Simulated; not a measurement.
# GaP (F-43m): free strain along [100] against strain, fitted and tested on a withheld row

System: GaP (F-43m), 1 P and 1 Ga in the cell. From the study “GaP (F-43m) under uniaxial strain along [001]”.

Method: DFT PBE, scalar-relativistic, plane waves, PAW; PAW set soft_1. Settings shared by all rows: cutoff 420 eV. Only the zone centre was solved, so an instability at another wavevector cannot show here.

Stress is positive in compression; energies are extrapolated to zero smearing, and E0 is that at rest; the edges not held and the atoms are relaxed in each cell.

The table, with one value held back:

```
strain (%)  free strain along [100] (%)
        -4                        1.274
        -3                        0.939
        -2                        0.616
        -1                            ?
         0                        0.000
         1                       -0.287
         2                       -0.565
         3                       -0.831
         4                       -1.086
```

**Question.** Fit the rows given and predict the free strain along [100] at strain = -1 %.

**Law.** A free edge answers a strain in proportion at first, so a cubic holds the ratio and its change. In symbols, y = c0 + c1 x + c2 x² + c3 x³, both in %, with free strain along [100] in %.

**Fit.** Least squares on 8 rows gives c0 = 0.0017152, c1 = -0.29512, c2 = 0.0057863 and c3 = 8.0272e-6.

```
strain (%)  computed      fit  computed − fit
        -4     1.274   1.2743         -0.0003
        -3     0.939   0.9389          0.0001
        -2     0.616   0.6150          0.0010
         0     0.000   0.0017         -0.0017
         1    -0.287  -0.2876          0.0006
         2    -0.565  -0.5653          0.0003
         3    -0.831  -0.8314          0.0004
         4    -1.086  -1.0857         -0.0003
```

At zero strain the ratio is −c1 = 0.295, the Poisson ratio for this pair of directions.

**Prediction.** At strain = -1 % the law predicts 0.3026 %. The computed value is 0.304 %, 0.0014 above the prediction (0.5 % of it). The row lies between fitted rows, so this is an interpolation. The miss is 1.8 times the rms residual of the fit, 0.0008.

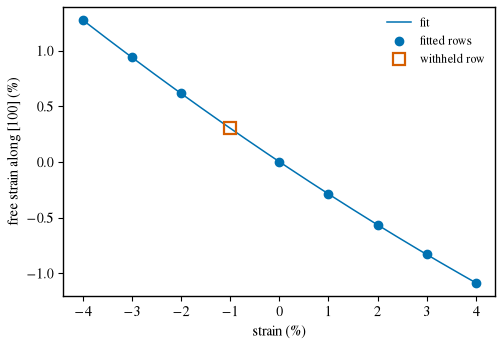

The rows, the fitted law and the withheld row.

Measured cost of this study's runs, whether or not they are used above (PBE, GaP, 2 atoms, cutoff 420 eV), all on 4 threads of Arm Neoverse V1, shared host:

| run | k-mesh | runs | wall time |
| --- | --- | --- | --- |
| cell relaxation | 8×8×8 | 1 | 2.5 s |
| cell relaxation | 12×12×12 | 9 | 2.8 to 9.9 s each |
| DFPT phonons | 12×12×12 | 9 | 32 s to 2.1 min each |

[Logs are printed without paths, hosts, clocks, repeated set-up lines and the standing remarks that a program may print on its own settings, such as how far it seeks lower states.]

[Hosts, paths, dates, database ids (printed as entryN), source tags and the programs' standing remarks are cut or masked in the printed files.]
